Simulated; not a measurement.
# Ti3Se (P-6m2): cell relaxations under several functionals in Python

Wanted for Ti3Se (P-6m2): cell relaxations under several functionals.

All numbers are computed with the Python package of the program. The levels of theory stand in the script.

**1. The system**

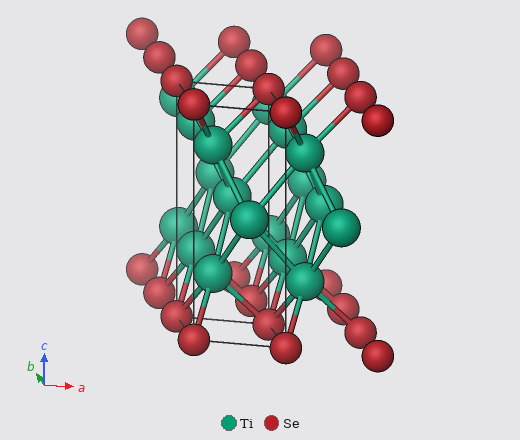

The structure that the script starts from, seen slightly off an axis (titanium teal, selenium red). 2×3×1 cells are drawn. Atoms on cell faces are repeated.

Input file ti3se.extxyz:

```xyz
4
Lattice="3.1974456 0.0 0.0 -1.5987228 2.76906912 0.0 0.0 0.0 7.942745" Properties=species:S:1:pos:R:3 pbc="T T T"
Ti   -0.00000002    1.84604609    1.80378150
Ti   -0.00000002    1.84604609    6.13896350
Ti    1.59872282    0.92302303    3.97137250
Se    0.00000000    0.00000000    0.00000000
```

**2. The script**

The input, ti3se_lattice.py:

```python
"""Relaxed cell of Ti3Se under several functionals."""

import warnings

import dft as az
import numpy as np

config = {
    "mesh": (9, 9, 4),
    "filling": "Fermi-Dirac",
    "width_ev": 0.1,
    "fmax": 0.05,
}

def edges_and_angles(cell):
    cell = np.asarray(cell)
    a, b, c = np.linalg.norm(cell, axis=1)
    cosines = cell[1] @ cell[2] / (b * c), cell[0] @ cell[2] / (a * c), cell[0] @ cell[1] / (a * b)
    return (a, b, c, *np.degrees(np.arccos(cosines)))


def main() -> None:
    warnings.simplefilter("ignore", az.DeckWarning)

    crystal = az.Crystal.from_extxyz("ti3se.extxyz")

    setup = (
        crystal.calculation()
        .basis(34 * az.Ry)
        .kpoints(mesh=config["mesh"])
        .occupations(config["filling"], width=config["width_ev"])
        .relax(cell=True, force_tolerance=config["fmax"])
    )

    levels = [("pbe", "none"), ("rpbe", "none"), ("pbe", "d4"), ("revpbe", "d3bj")]
    print("level            a       b       c    alpha   beta  gamma  V/atom  steps")
    for name, dispersion in levels:
        seen = []
        run = setup.functional(name, dispersion=dispersion).session().plan()
        res = run.execute(on_event=lambda e: seen.append(e) if e["event"] == "relax_step" else None)
        cell = res.lattice.cell_ang
        label = name if dispersion == "none" else f"{name}+{dispersion}"
        print("{:13s} {:7.4f} {:7.4f} {:7.4f} {:6.2f} {:6.2f} {:6.2f}".format(label, *edges_and_angles(cell)), f"{abs(np.linalg.det(cell)) / len(res.lattice.sites):7.3f} {len(seen):5d}")


if __name__ == "__main__":
    main()
```

**3. The calls as engine input**

The package turns the script's settings into the engine's input (first run):

```yaml
crystal:
  lattice:
    - [3.1974456, 0.0, 0.0]
    - [-1.5987228, 2.76906912, 0.0]
    - [0.0, 0.0, 7.942745]
  atoms:
    - { symbol: Ti, position: [0.33333332888400125, 0.6666666702779885, 0.22709799949513673] }
    - { symbol: Ti, position: [0.33333332888400125, 0.6666666702779885, 0.7729020005048632] }
    - { symbol: Ti, position: [0.6666666711159988, 0.3333333297220114, 0.5] }
    - { symbol: Se, position: [0.0, 0.0, 0.0] }
basis:
  ecutwfc: 462.593566181796
kpoints:
  mp_grid:
    grid: [9, 9, 4]
hamiltonian:
  xc: pbe
  dispersion: none
scf:
  occupations:
    method: fermi_dirac
    width: 0.1
relax:
  f_tol: 0.05
  cell: {}
```

**4. The run**

The run is started by

```sh
> python ti3se_lattice.py
```

Standard output:

```text
level            a       b       c    alpha   beta  gamma  V/atom  steps
pbe            3.1999  3.1999  7.9492  90.00  90.00 120.00  17.623     4
rpbe           3.2275  3.2275  8.0272  90.00  90.00 120.00  18.103     5
pbe+d4         3.1735  3.1735  7.9073  90.00  90.00 120.00  17.242     6
revpbe+d3bj    3.1080  3.1080  7.8150  90.00  90.00 120.00  16.344     6
```

Wall time 2.5 min (1 thread of Arm Neoverse V2, shared host); peak memory 0.47 GiB.

**5. Run by run**

One row for each of the 4 runs:

| run | functional | dispersion | energy (eV/atom) | final volume (Å³/atom) | pressure (GPa) | SCF cycles in all | CPU time (s) |
| --- | --- | --- | --- | --- | --- | --- | --- |
| 1 | pbe | none | -3242.5026 | 17.62 | 0.00 | 25 | 26 |
| 2 | rpbe | none | -3247.2644 | 18.10 | -0.01 | 39 | 38 |
| 3 | pbe | d4 | -3242.7810 | 17.24 | 0.00 | 44 | 44 |
| 4 | revpbe | d3bj | -3247.0026 | 16.34 | 0.00 | 42 | 41 |

Energies are free energies F = E - TS of the smeared occupations. Totals hang on method, basis and potentials, so only like runs compare.

**6. Path of the relaxation of run 1**

Relaxation path:

| step | E - E(step 1) (eV/cell) | largest force component (eV/Å) | pressure (GPa) | volume (Å³) |
| --- | --- | --- | --- | --- |
| 1 | 0.0000 | 0.0226 | 0.28 | 70.32 |
| 2 | 0.0000 | 0.0058 | -0.19 | 70.62 |
| 3 | -0.0001 | 0.0038 | 0.00 | 70.49 |
| 4 | -0.0002 | 0.0037 | 0.00 | 70.49 |

Step 1 is the start. Step 4 repeats the geometry before it on a plane-wave basis chosen anew for that cell, so its energy need not be comparable with the rows above.

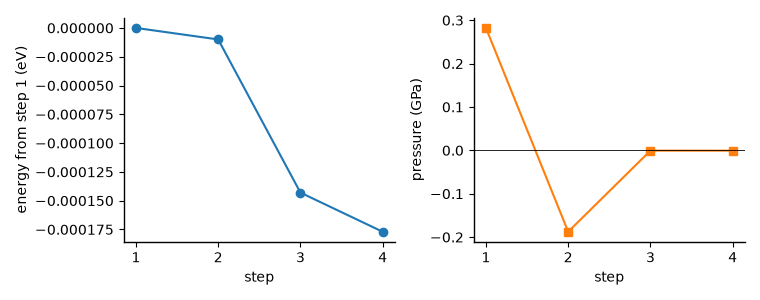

Energy and pressure along the relaxation.

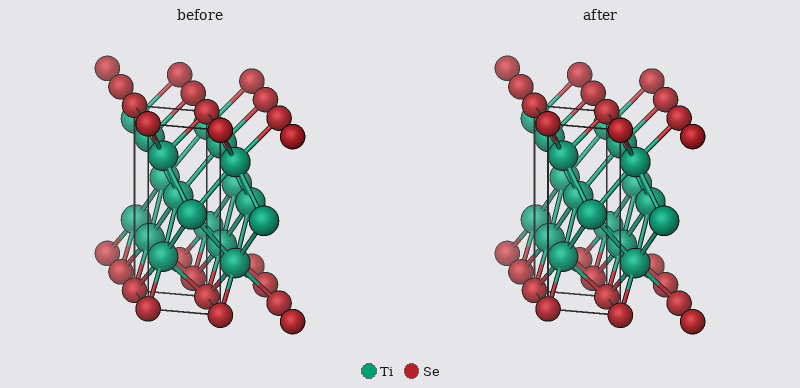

Before and after, at one scale. The change is too small to see at this scale.

|  | before | after | change |
| --- | --- | --- | --- |
| a (Å) | 3.197 | 3.200 | +0.1 % |
| b (Å) | 3.197 | 3.200 | +0.1 % |
| c (Å) | 7.943 | 7.949 | +0.1 % |
| volume (Å³/atom) | 17.58 | 17.62 | +0.2 % |
| shortest distance (Å) | 2.581 | 2.584 | +0.1 % |
| space group (0.01 Å) | P-6m2 | P-6m2 | same |

Forces and stress were held to the start's 12 operations: a distortion of lower symmetry was not tested.

**7. How the relaxation of run 4 went**

The steps of the relaxation:

```csv
step,E - E(step 1) (eV/cell),largest force component (eV/Å),pressure (GPa),volume (Å³)
1,0.0000,0.0015,-7.68,70.32
2,-0.0610,0.3831,5.48,62.44
3,-0.1267,0.0420,-0.79,65.78
4,-0.1277,0.0256,-0.16,65.44
5,-0.1278,0.0003,0.00,65.38
6,-0.1264,0.0002,0.00,65.38
```

Step 1 is the start. Step 6 repeats the geometry before it on a plane-wave basis chosen anew for that cell, so its energy need not be comparable with the rows above.

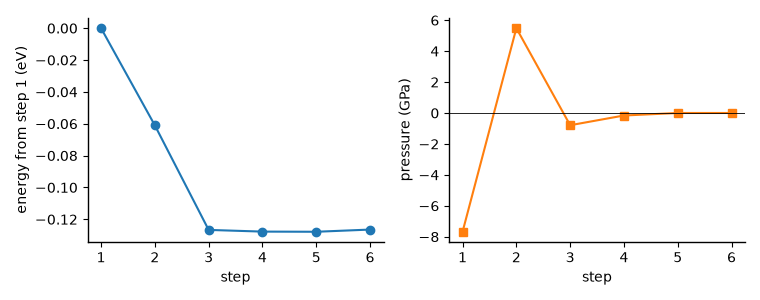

Energy and pressure along the relaxation.

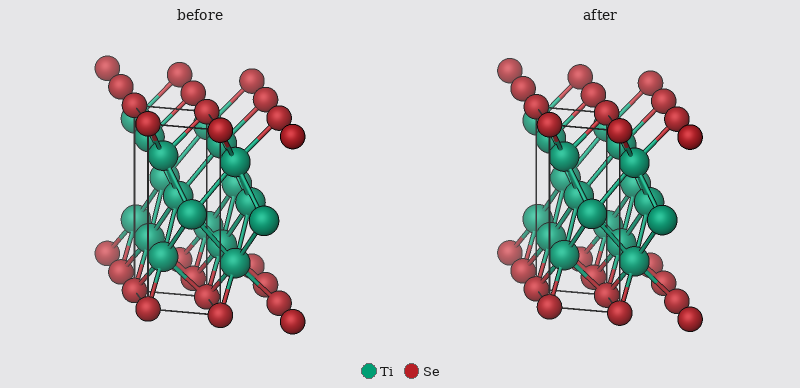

The structure before (left) and after (right) the relaxation, drawn at the same scale.

|  | before | after | change |
| --- | --- | --- | --- |
| a (Å) | 3.197 | 3.108 | -2.8 % |
| b (Å) | 3.197 | 3.108 | -2.8 % |
| c (Å) | 7.943 | 7.815 | -1.6 % |
| volume (Å³/atom) | 17.58 | 16.34 | -7.0 % |
| shortest distance (Å) | 2.581 | 2.536 | -1.7 % |
| space group (0.01 Å) | P-6m2 | P-6m2 | same |

Forces and stress were held to the start's 12 operations: a distortion of lower symmetry was not tested.

**8. Outcome**

| quantity | value |
| --- | --- |
| runs compared | 4 |
| relaxed volume | 16.34 (revpbe d3bj) to 18.10 Å³/atom (rpbe) |

In words: From smallest to largest: revPBE+D3BJ (16.34 Å³ an atom, -7.0 % against the start), PBE+D4 (17.24 Å³ an atom, -1.9 % against the start), PBE (17.62 Å³ an atom, +0.2 % against the start) and RPBE (18.10 Å³ an atom, +3.0 % against the start). The spread is 10.8 % in volume. In run 1, the volume grew by 0.2 % over 2 moves, and the space group stayed P-6m2. In run 4, over 4 moves the cell shrank by 7.0 % in volume, and the space group stayed P-6m2. This cell is a computed structure, which may not be the phase found in nature.
